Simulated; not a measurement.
**Geometry relaxation, with input and output: CH14O4Si4 (part 1 of 2)**

CH14O4Si4, computed with RKS PBE0-D4/def2-TZVP.

The geometry is a transition state displaced along its imaginary mode. The reaction was set up to form Si1–O10 and O2–H9 and to break Si1–O2 and H9–O10 (atoms counted from 1 in the order of the input); sticks are drawn by distance alone. Figures and captions count atoms from 1; the log counts them from 0 in places.

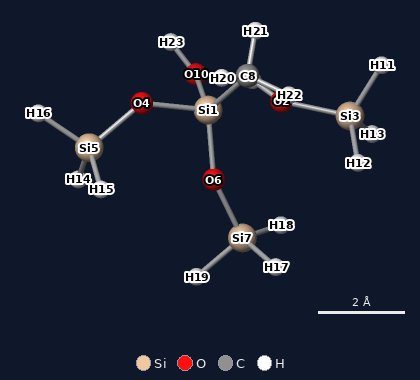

Fig. 1: The input geometry (ball-and-stick view, seen at a tilt; atoms are numbered from 1 in the order of the input).

**Input file**
```yaml
crystal:
  periodic: [false, false, false]
  atoms:
    - {symbol: Si, position_ang: [-0.591628, 0.334326, 0.305150]}
    - {symbol: O, position_ang: [-0.362016, 0.089041, -1.754073]}
    - {symbol: Si, position_ang: [0.781977, 0.402455, -2.896872]}
    - {symbol: O, position_ang: [-1.275064, 0.408048, 1.808583]}
    - {symbol: Si, position_ang: [-1.088440, -0.476549, 3.156573]}
    - {symbol: O, position_ang: [0.607467, -0.760763, 0.545389]}
    - {symbol: Si, position_ang: [1.686590, -1.880046, 0.041153]}
    - {symbol: C, position_ang: [-0.059766, 2.115799, 0.090122]}
    - {symbol: H, position_ang: [-1.285532, -0.108785, -1.570914]}
    - {symbol: O, position_ang: [-2.012431, -0.277282, -0.453207]}
    - {symbol: H, position_ang: [0.520611, 1.711167, -3.548211]}
    - {symbol: H, position_ang: [2.122514, 0.466417, -2.245227]}
    - {symbol: H, position_ang: [0.767629, -0.681386, -3.902287]}
    - {symbol: H, position_ang: [-1.248548, -1.931879, 2.894636]}
    - {symbol: H, position_ang: [0.252899, -0.243817, 3.753422]}
    - {symbol: H, position_ang: [-2.139272, -0.032871, 4.102576]}
    - {symbol: H, position_ang: [3.068430, -1.338084, 0.139489]}
    - {symbol: H, position_ang: [1.427344, -2.270934, -1.371316]}
    - {symbol: H, position_ang: [1.579770, -3.089015, 0.899390]}
    - {symbol: H, position_ang: [0.068025, 2.577995, 1.072436]}
    - {symbol: H, position_ang: [-0.830165, 2.684645, -0.440783]}
    - {symbol: H, position_ang: [0.871294, 2.237267, -0.468908]}
    - {symbol: H, position_ang: [-2.861389, 0.064152, -0.157223]}
basis:
  gaussian: {orbitals: def2-TZVP}
hamiltonian: {xc: pbe0, dispersion: d4}
relax: {f_tol: 0.005, max_steps: 200}
```

Hardware: 4 CPU threads and a GPU, shared host.

Launched with:
```bash
dft run in.yaml --threads 4 --pin off --events-out ev --progress --plain --max-ram 66560MiB --backend cuda --devices 0, --max-vram 37GiB
```

**The program's output**
```
Functional definition: PBE0
  name "PBE0"
  cite "Adamo & Barone, J. Chem. Phys. 110, 6158 (1999) doi:10.1063/1.478522"
  cite "Perdew, Burke & Ernzerhof, Phys. Rev. Lett. 77, 3865 (1996) doi:10.1103/PhysRevLett.77.3865"
  parent pbe
  parameter a = 0.25
  parameter kappa = 0.804
  parameter beta = 0.06672455060314922
  exchange = (1 - a)*pbe_x(kappa = kappa, mu = beta*pi^2/3) + a*exact_x
  correlation = pbe_c(beta = beta)
2472 factors; their error is unknown
mean field evaluation 1: about -40934.4508 eV, gradient 1.0e2 eV
mean field evaluation 2: about -40912.4505 eV, gradient 1.5e2 eV
mean field evaluation 4: about -40951.6660 eV, gradient 6.9e0 eV
mean field evaluation 8: about -40951.7490 eV, gradient 5.2e-1 eV
mean field evaluation 16: about -40951.8967 eV, gradient 4.6e-3 eV
mean field -40951.89671784 eV, -1504.9544461879 hartree, gradient 6.8e-5 eV, S^2 0.000000; 0 other end points of the search recorded, 0 dependent functions left out
the calculation of the forces begins
reference -40951.89676795 eV, -1504.9544480296 hartree; 54, 54 occupied and 333, 333 virtual orbitals, 2472 factors
relax step   1: F+E_penalty+E_count = -40952.54750122 eV  Δ(F+E_penalty+E_count) = +0.000e0 eV  max|allowed force component| = 3.897e0 eV/Å  Δτ_max = 0.0000 Å  (30 SCF iters, accepted)
these checks for a lower state are left out or cut short: starts, cluster_reference, orbital_swaps, neighbouring_geometries, increment
2472 factors; their error is unknown
mean field -40952.16936378 eV, -1504.9644657416 hartree, gradient 1.6e-5 eV, S^2 0.000000; 0 other end points of the search recorded, 0 dependent functions left out
[... from here on the field's lines of each further geometry are left out, up to the last ...]
relax step   2: F+E_penalty+E_count = -40952.81601267 eV  Δ(F+E_penalty+E_count) = -2.685e-1 eV  max|allowed force component| = 1.033e0 eV/Å  Δτ_max = 0.0793 Å  (32 SCF iters, accepted)
relax step   3: F+E_penalty+E_count = -40953.05011475 eV  Δ(F+E_penalty+E_count) = -2.341e-1 eV  max|allowed force component| = 1.354e0 eV/Å  Δτ_max = 0.1427 Å  (31 SCF iters, accepted)
relax step   4: F+E_penalty+E_count = -40953.35110181 eV  Δ(F+E_penalty+E_count) = -3.010e-1 eV  max|allowed force component| = 7.012e-1 eV/Å  Δτ_max = 0.1999 Å  (30 SCF iters, accepted)
relax step   5: F+E_penalty+E_count = -40953.47314220 eV  Δ(F+E_penalty+E_count) = -1.220e-1 eV  max|allowed force component| = 6.801e-1 eV/Å  Δτ_max = 0.1935 Å  (31 SCF iters, accepted)
relax step   6: F+E_penalty+E_count = -40953.54015090 eV  Δ(F+E_penalty+E_count) = -6.701e-2 eV  max|allowed force component| = 3.092e-1 eV/Å  Δτ_max = 0.2000 Å  (31 SCF iters, accepted)
relax step   7: F+E_penalty+E_count = -40953.57263672 eV  Δ(F+E_penalty+E_count) = -3.249e-2 eV  max|allowed force component| = 3.032e-1 eV/Å  Δτ_max = 0.1950 Å  (31 SCF iters, accepted)
relax step   8: F+E_penalty+E_count = -40953.59776364 eV  Δ(F+E_penalty+E_count) = -2.513e-2 eV  max|allowed force component| = 1.921e-1 eV/Å  Δτ_max = 0.1993 Å  (30 SCF iters, accepted)
relax step   9: F+E_penalty+E_count = -40953.61702421 eV  Δ(F+E_penalty+E_count) = -1.926e-2 eV  max|allowed force component| = 5.319e-1 eV/Å  Δτ_max = 0.1950 Å  (30 SCF iters, accepted)
relax step  10: F+E_penalty+E_count = -40953.63864721 eV  Δ(F+E_penalty+E_count) = -2.162e-2 eV  max|allowed force component| = 3.809e-1 eV/Å  Δτ_max = 0.1671 Å  (31 SCF iters, accepted)
relax step  11: F+E_penalty+E_count = -40953.66238997 eV  Δ(F+E_penalty+E_count) = -2.374e-2 eV  max|allowed force component| = 3.702e-1 eV/Å  Δτ_max = 0.1126 Å  (31 SCF iters, accepted)
relax step  12: F+E_penalty+E_count = -40953.68657294 eV  Δ(F+E_penalty+E_count) = -2.418e-2 eV  max|allowed force component| = 2.847e-1 eV/Å  Δτ_max = 0.1935 Å  (30 SCF iters, accepted)
relax step  13: F+E_penalty+E_count = -40953.70246327 eV  Δ(F+E_penalty+E_count) = -1.589e-2 eV  max|allowed force component| = 2.581e-1 eV/Å  Δτ_max = 0.1455 Å  (30 SCF iters, accepted)
relax step  14: F+E_penalty+E_count = -40953.71667322 eV  Δ(F+E_penalty+E_count) = -1.421e-2 eV  max|allowed force component| = 2.402e-1 eV/Å  Δτ_max = 0.0885 Å  (31 SCF iters, accepted)
relax step  15: F+E_penalty+E_count = -40953.73018388 eV  Δ(F+E_penalty+E_count) = -1.351e-2 eV  max|allowed force component| = 3.480e-1 eV/Å  Δτ_max = 0.1503 Å  (31 SCF iters, accepted)
relax step  16: F+E_penalty+E_count = -40953.74542512 eV  Δ(F+E_penalty+E_count) = -1.524e-2 eV  max|allowed force component| = 1.757e-1 eV/Å  Δτ_max = 0.2000 Å  (31 SCF iters, accepted)
relax step  17: F+E_penalty+E_count = -40953.74747640 eV  Δ(F+E_penalty+E_count) = -2.051e-3 eV  max|allowed force component| = 2.582e-1 eV/Å  Δτ_max = 0.2000 Å  (31 SCF iters, accepted)
relax step  18: F+E_penalty+E_count = -40953.75824598 eV  Δ(F+E_penalty+E_count) = -1.077e-2 eV  max|allowed force component| = 1.533e-1 eV/Å  Δτ_max = 0.1321 Å  (30 SCF iters, accepted)
relax step  19: F+E_penalty+E_count = -40953.76081212 eV  Δ(F+E_penalty+E_count) = -2.566e-3 eV  max|allowed force component| = 4.594e-2 eV/Å  Δτ_max = 0.0386 Å  (32 SCF iters, accepted)
relax step  20: F+E_penalty+E_count = -40953.76085727 eV  Δ(F+E_penalty+E_count) = -4.515e-5 eV  max|allowed force component| = 9.367e-2 eV/Å  Δτ_max = 0.0272 Å  (32 SCF iters, accepted)
relax step  21: F+E_penalty+E_count = -40953.76249501 eV  Δ(F+E_penalty+E_count) = -1.638e-3 eV  max|allowed force component| = 5.636e-2 eV/Å  Δτ_max = 0.0631 Å  (31 SCF iters, accepted)
relax step  22: F+E_penalty+E_count = -40953.76337906 eV  Δ(F+E_penalty+E_count) = -8.840e-4 eV  max|allowed force component| = 5.148e-2 eV/Å  Δτ_max = 0.0353 Å  (31 SCF iters, accepted)
relax step  23: F+E_penalty+E_count = -40953.76402972 eV  Δ(F+E_penalty+E_count) = -6.507e-4 eV  max|allowed force component| = 2.669e-2 eV/Å  Δτ_max = 0.0282 Å  (32 SCF iters, accepted)
relax step  24: F+E_penalty+E_count = -40953.76487251 eV  Δ(F+E_penalty+E_count) = -8.428e-4 eV  max|allowed force component| = 6.200e-2 eV/Å  Δτ_max = 0.0711 Å  (31 SCF iters, accepted)
relax step  25: F+E_penalty+E_count = -40953.76524488 eV  Δ(F+E_penalty+E_count) = -3.724e-4 eV  max|allowed force component| = 1.389e-1 eV/Å  Δτ_max = 0.0603 Å  (31 SCF iters, accepted)
relax step  26: F+E_penalty+E_count = -40953.76611066 eV  Δ(F+E_penalty+E_count) = -8.658e-4 eV  max|allowed force component| = 1.440e-1 eV/Å  Δτ_max = 0.0238 Å  (32 SCF iters, accepted)
relax step  27: F+E_penalty+E_count = -40953.76733206 eV  Δ(F+E_penalty+E_count) = -1.221e-3 eV  max|allowed force component| = 1.184e-1 eV/Å  Δτ_max = 0.0459 Å  (31 SCF iters, accepted)
relax step  28: F+E_penalty+E_count = -40953.76842761 eV  Δ(F+E_penalty+E_count) = -1.096e-3 eV  max|allowed force component| = 1.353e-1 eV/Å  Δτ_max = 0.0804 Å  (31 SCF iters, accepted)
relax step  29: F+E_penalty+E_count = -40953.76906265 eV  Δ(F+E_penalty+E_count) = -6.350e-4 eV  max|allowed force component| = 2.047e-1 eV/Å  Δτ_max = 0.0837 Å  (31 SCF iters, accepted)
relax step  30: F+E_penalty+E_count = -40953.76994394 eV  Δ(F+E_penalty+E_count) = -8.813e-4 eV  max|allowed force component| = 1.761e-1 eV/Å  Δτ_max = 0.0332 Å  (32 SCF iters, accepted)
relax step  31: F+E_penalty+E_count = -40953.77125369 eV  Δ(F+E_penalty+E_count) = -1.310e-3 eV  max|allowed force component| = 1.137e-1 eV/Å  Δτ_max = 0.0610 Å  (31 SCF iters, accepted)
relax step  32: F+E_penalty+E_count = -40953.77244242 eV  Δ(F+E_penalty+E_count) = -1.189e-3 eV  max|allowed force component| = 1.017e-1 eV/Å  Δτ_max = 0.1174 Å  (30 SCF iters, accepted)
relax step  33: F+E_penalty+E_count = -40953.77275047 eV  Δ(F+E_penalty+E_count) = -3.080e-4 eV  max|allowed force component| = 8.833e-2 eV/Å  Δτ_max = 0.0478 Å  (31 SCF iters, accepted)
relax step  34: F+E_penalty+E_count = -40953.77312950 eV  Δ(F+E_penalty+E_count) = -3.790e-4 eV  max|allowed force component| = 4.501e-2 eV/Å  Δτ_max = 0.0180 Å  (32 SCF iters, accepted)
relax step  35: F+E_penalty+E_count = -40953.77365565 eV  Δ(F+E_penalty+E_count) = -5.262e-4 eV  max|allowed force component| = 1.699e-2 eV/Å  Δτ_max = 0.0407 Å  (31 SCF iters, accepted)
relax step  36: F+E_penalty+E_count = -40953.77418091 eV  Δ(F+E_penalty+E_count) = -5.253e-4 eV  max|allowed force component| = 3.186e-2 eV/Å  Δτ_max = 0.0688 Å  (31 SCF iters, accepted)
relax step  37: F+E_penalty+E_count = -40953.77444050 eV  Δ(F+E_penalty+E_count) = -2.596e-4 eV  max|allowed force component| = 5.543e-2 eV/Å  Δτ_max = 0.1060 Å  (31 SCF iters, accepted)
relax step  38: F+E_penalty+E_count = -40953.77494418 eV  Δ(F+E_penalty+E_count) = -5.037e-4 eV  max|allowed force component| = 3.005e-2 eV/Å  Δτ_max = 0.0213 Å  (32 SCF iters, accepted)
relax step  39: F+E_penalty+E_count = -40953.77537293 eV  Δ(F+E_penalty+E_count) = -4.288e-4 eV  max|allowed force component| = 1.539e-2 eV/Å  Δτ_max = 0.0210 Å  (32 SCF iters, accepted)
relax step  40: F+E_penalty+E_count = -40953.77574201 eV  Δ(F+E_penalty+E_count) = -3.691e-4 eV  max|allowed force component| = 1.590e-2 eV/Å  Δτ_max = 0.0538 Å  (31 SCF iters, accepted)
relax step  41: F+E_penalty+E_count = -40953.77587274 eV  Δ(F+E_penalty+E_count) = -1.307e-4 eV  max|allowed force component| = 1.431e-2 eV/Å  Δτ_max = 0.0285 Å  (32 SCF iters, accepted)
relax step  42: F+E_penalty+E_count = -40953.77591393 eV  Δ(F+E_penalty+E_count) = -4.119e-5 eV  max|allowed force component| = 1.361e-2 eV/Å  Δτ_max = 0.0118 Å  (33 SCF iters, accepted)
relax step  43: F+E_penalty+E_count = -40953.77596886 eV  Δ(F+E_penalty+E_count) = -5.492e-5 eV  max|allowed force component| = 9.897e-3 eV/Å  Δτ_max = 0.0069 Å  (25 SCF iters, accepted)
relax step  44: F+E_penalty+E_count = -40953.77601207 eV  Δ(F+E_penalty+E_count) = -4.321e-5 eV  max|allowed force component| = 6.429e-3 eV/Å  Δτ_max = 0.0121 Å  (31 SCF iters, accepted)
relax step  45: F+E_penalty+E_count = -40953.77602843 eV  Δ(F+E_penalty+E_count) = -1.636e-5 eV  max|allowed force component| = 6.963e-3 eV/Å  Δτ_max = 0.0083 Å  (24 SCF iters, accepted)
relax step  46: F+E_penalty+E_count = -40953.77604554 eV  Δ(F+E_penalty+E_count) = -1.711e-5 eV  max|allowed force component| = 5.003e-3 eV/Å  Δτ_max = 0.0126 Å  (33 SCF iters, accepted)
relax step  47: F+E_penalty+E_count = -40953.77606001 eV  Δ(F+E_penalty+E_count) = -1.447e-5 eV  max|allowed force component| = 6.518e-3 eV/Å  Δτ_max = 0.0096 Å  (25 SCF iters, accepted)
relax step  48: F+E_penalty+E_count = -40953.77607555 eV  Δ(F+E_penalty+E_count) = -1.554e-5 eV  max|allowed force component| = 3.475e-3 eV/Å  Δτ_max = 0.0121 Å  (33 SCF iters, accepted)
relax step  49: F+E_penalty+E_count = -40953.77608689 eV  Δ(F+E_penalty+E_count) = -1.134e-5 eV  max|allowed force component| = 4.693e-3 eV/Å  Δτ_max = 0.0148 Å  (33 SCF iters, accepted)
the calculation of the forces begins
reference -40953.19787570 eV, -1505.0022628576 hartree; 54, 54 occupied and 333, 333 virtual orbitals, 2472 factors
relax step  50: F+E_penalty+E_count = -40953.77609220 eV  Δ(F+E_penalty+E_count) = -5.311e-6 eV  max|allowed force component| = 4.120e-3 eV/Å  Δτ_max = 0.0150 Å  (33 SCF iters, accepted)
```

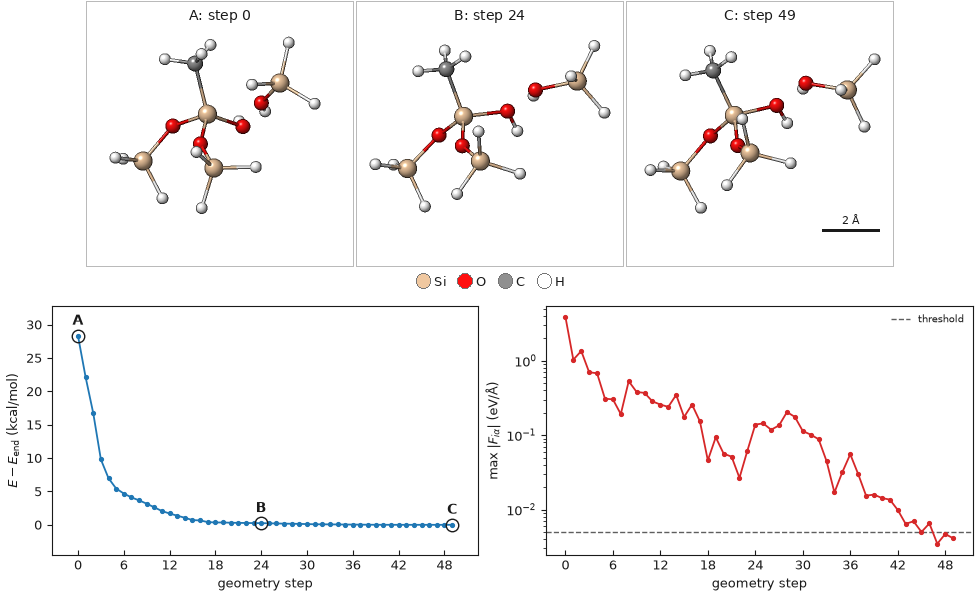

Fig. 2: Frames of the relaxation (ball-and-stick view, seen at a tilt) above the curves, on which the letters mark them (the first geometry is step 0 here and step 1 in the log).

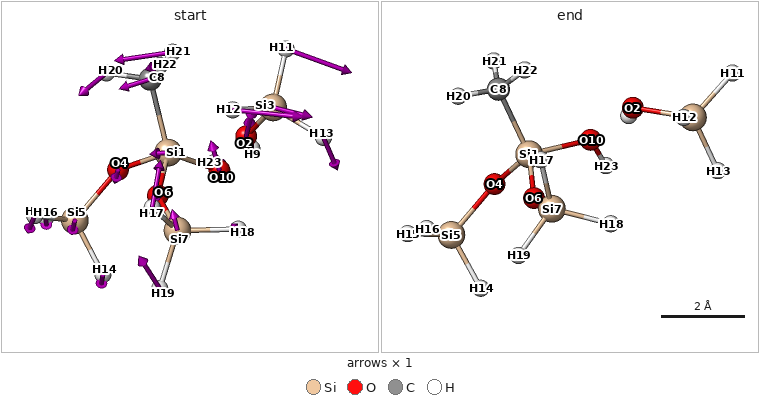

Fig. 3: Before (left) and after (right) the relaxation, at one scale (ball-and-stick view, seen at a tilt). The pink arrows give the displacements, at true length. The largest move after the best rigid fit is that of H12, 1.83 Å. By element the largest moves are H 1.83 Å, O 1.11 Å, Si 1.02 Å, C 0.81 Å. Among the contacts that change: Si1–O10 1.723 → 1.655 Å, Si1–C8 1.872 → 1.838 Å, Si1–O4 1.653 → 1.628 Å, O4–Si5 1.623 → 1.641 Å. Among the angles that change: Si3–O2–H9 146.9° → 118.8°, C8–Si1–O10 121.4° → 107.2°, O4–Si1–O10 94.3° → 107.2°. Over 49 geometry steps the energy falls by 28.3 kcal/mol. The largest force component goes from 3.9 to 0.0041 eV/Å. (Atoms are counted from 1 in the order of the input.)

```
2472 factors; their error is unknown
mean field -40953.19782187 eV, -1505.0022608794 hartree, gradient 6.7e-5 eV, S^2 0.000000; 1 other end points of the search recorded, 0 dependent functions left out
the calculation of the forces begins
reference -40953.19787570 eV, -1505.0022628576 hartree; 54, 54 occupied and 333, 333 virtual orbitals, 2472 factors
Total energy: -40953.77614603 eV, -1505.0235139000 hartree
Atom 0 at    -0.677834     0.453569     0.801100 Å, force    -0.004120     0.003381     0.000687 eV/Å
Atom 1 at     0.476720     0.627793    -2.305809 Å, force     0.002305     0.000882    -0.001835 eV/Å
Atom 2 at     0.735017    -0.070545    -3.768845 Å, force    -0.000690    -0.002113     0.004047 eV/Å
Atom 3 at    -1.645408     0.148033     2.074260 Å, force     0.002215    -0.000321    -0.000380 eV/Å
Atom 4 at    -1.671079    -0.740578     3.453278 Å, force    -0.000768    -0.003617     0.000864 eV/Å
Atom 5 at     0.372691    -0.781556     0.699216 Å, force     0.000404    -0.003736     0.001117 eV/Å
Atom 6 at     1.729753    -1.373264    -0.006525 Å, force     0.000619    -0.000090     0.002271 eV/Å
Atom 7 at     0.181186     2.074106     0.916718 Å, force     0.001662    -0.001087    -0.000232 eV/Å
Atom 8 at    -0.418189     0.612599    -1.931442 Å, force    -0.001563    -0.000779    -0.000182 eV/Å
Atom 9 at    -1.639588     0.503360    -0.544273 Å, force     0.001404     0.000203    -0.001623 eV/Å
Atom 10 at     0.226140     0.775192    -4.883961 Å, force     0.000833     0.000687    -0.000666 eV/Å
Atom 11 at     2.201685    -0.235288    -3.910704 Å, force     0.000384     0.001563    -0.000714 eV/Å
Atom 12 at     0.072184    -1.401548    -3.865861 Å, force    -0.001400    -0.000354    -0.000241 eV/Å
Atom 13 at    -1.895496    -2.174673     3.138109 Å, force     0.000712     0.002712     0.000470 eV/Å
Atom 14 at    -0.387943    -0.596385     4.188934 Å, force    -0.003510     0.000313    -0.001244 eV/Å
Atom 15 at    -2.785789    -0.239179     4.293112 Å, force     0.002939     0.000006    -0.000567 eV/Å
Atom 16 at     2.698859    -0.286504    -0.289530 Å, force    -0.000224     0.000685    -0.001863 eV/Å
Atom 17 at     1.389253    -2.095945    -1.257083 Å, force     0.000748     0.001266    -0.000599 eV/Å
Atom 18 at     2.335322    -2.332888     0.951760 Å, force    -0.000213    -0.001249    -0.000192 eV/Å
Atom 19 at     0.861848     2.090282     1.770813 Å, force     0.000242     0.000391     0.000358 eV/Å
Atom 20 at    -0.536151     2.888880     1.031523 Å, force    -0.001380     0.001502     0.000121 eV/Å
Atom 21 at     0.764314     2.251312     0.009822 Å, force    -0.000139    -0.000110    -0.000667 eV/Å
Atom 22 at    -2.387196    -0.096875    -0.564714 Å, force    -0.000461    -0.000135     0.001069 eV/Å
Dipole moment:    -0.281137    -0.058541     0.175615 e Å
```

The PBE0-D4/def2-TZVP run behind this (23 atoms in its input) took 1.9 min of wall time on one NVIDIA H100 GPU, with 4 threads of AMD EPYC 7R13. The machine and GPU were shared with other jobs. The program was a development build.
